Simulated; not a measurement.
YTe

Input

```
crystal:
  lattice:
    - [-0.1595892732, 2.8802064071, 2.8802064071]
    - [2.8802064071, -0.1595892732, 2.8802064071]
    - [3.0397956803, 3.0397956803, -0.3191785464]
  atoms:
    - { symbol: "Y", position: [0.0, 0.0, 0.0] }
    - { symbol: Te, position: [0.5, 0.5, 0.5] }
basis:
  ecutwfc: 420
kpoints:
  mp_grid: { grid: [12, 12, 12] }
hamiltonian:
  xc: pbesol
scf:
  occupations: { method: gaussian, width: 0.15 }
output:
  forces: true
  stress: true
  eigenvalues: true
  write_density: true
  write_potential: true
  elf: true
  volumetric_format: npy
```

Run with:

```sh
dft run input.yaml --threads 1 --pin off --max-ram 2048MiB --backend cpu --events-out ev --progress --plain --runs-dir out
```

Below, planes, directions and counts refer to the conventional cell (a = 6.93 Å, b = 4.30 Å, c = 4.31 Å, α = 90.00°, β = 119.49°, γ = 90.00°).

Space group C2/m; changed on purpose from its base cell (engineering shear strain xz -0.1050, engineering shear strain yz -0.1050); computed without spin polarisation.

Theory: DFT PBEsol, scalar-relativistic, plane waves, PAW.

Core electrons are frozen (PAW), and the valence fields are smoothed inside the atomic spheres.

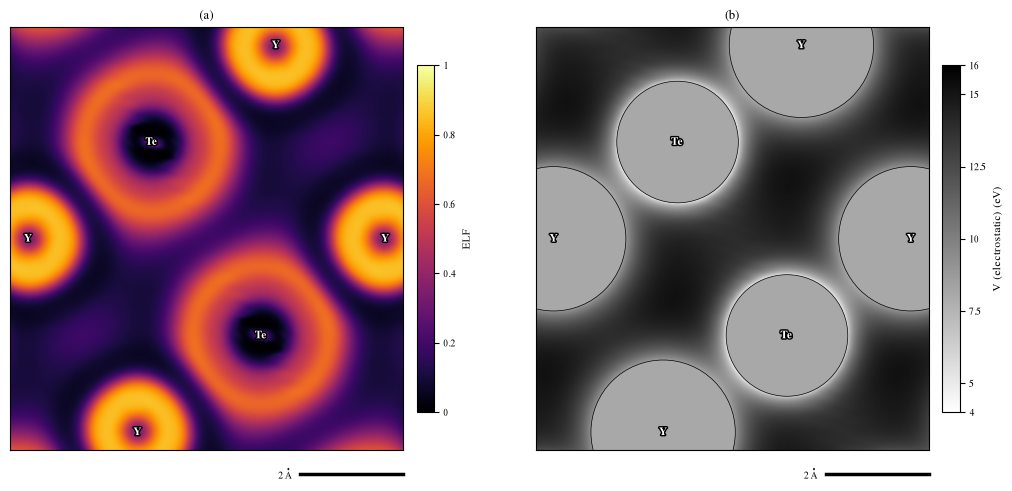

Figure 1. (a) ELF; (b) electrostatic potential energy of an electron on the (010) plane of the conventional cell. Grey discs cover the atomic cores in the potential map.

> Describe what can be read from this map.

Atoms in the plane: Y and Te. Y–Te (3.05 Å): the ELF peaks at about 0.65 in the valence shell of Te, 1.3 Å from its nucleus, and is about 0.35 at the midpoint. The features right at Y lie inside the PAW spheres, where the map follows smoothed inner orbitals and isn't to be read closely. Outside the cores the potential energy rises away from the atoms and is highest about 2.3 Å from the nearest atoms; its zero is arbitrary.

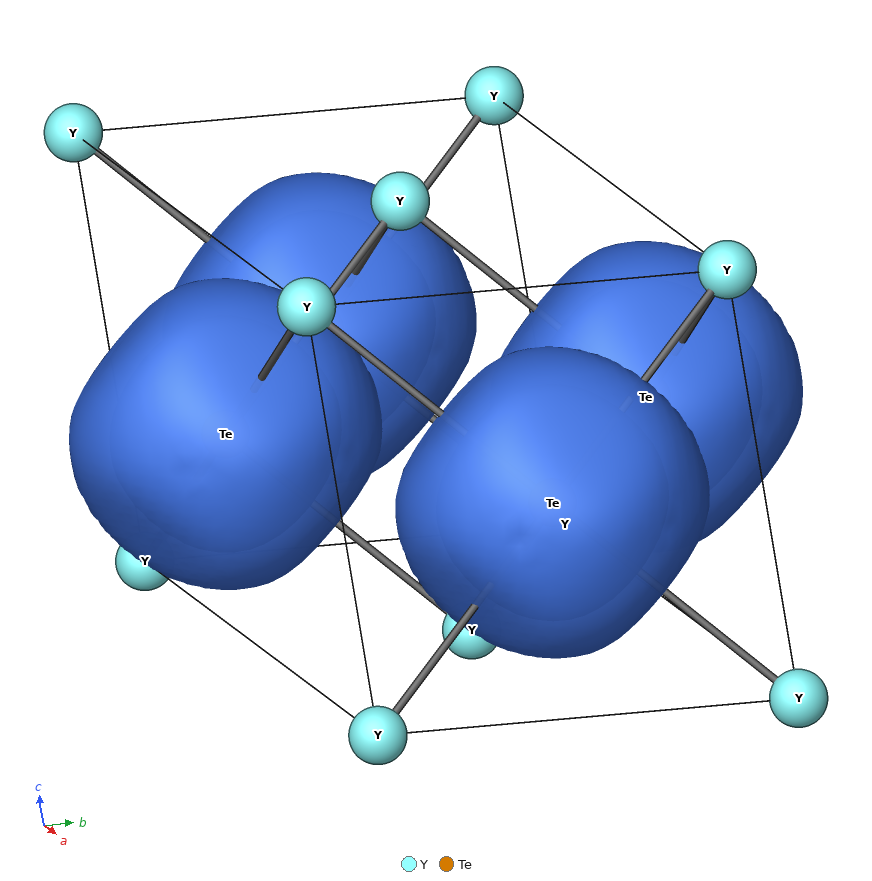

Figure 2. Isosurface of the electron localisation function at 0.6 (blue), seen slightly off an axis. Only the valence region is drawn (cores and ρ < 0.01 e/Å³ removed). Sticks mark near contacts.

> Describe the localisation domains.

The ELF exceeds this value in two regions wrapped around Te (the valence shell of each), counted in one cell of 4 atoms. Any copies at cell faces, edges or corners count once.


Y–Te (3.04 Å): the ELF peaks at about 0.65 in the valence shell of Te, 1.3 Å from its nucleus, and is about 0.35 at the midpoint.

> Does the calculation make it a metal, or give it a gap?

It is gapless in this calculation (a metal or semimetal).

Timing: the PBEsol single point behind this (2 atoms in its input) took 9.5 s (wall time) on one thread of AMD EPYC 9R45 (Zen 5), with a peak memory of 0.69 GiB. The host was shared with other jobs. The program was a development build.
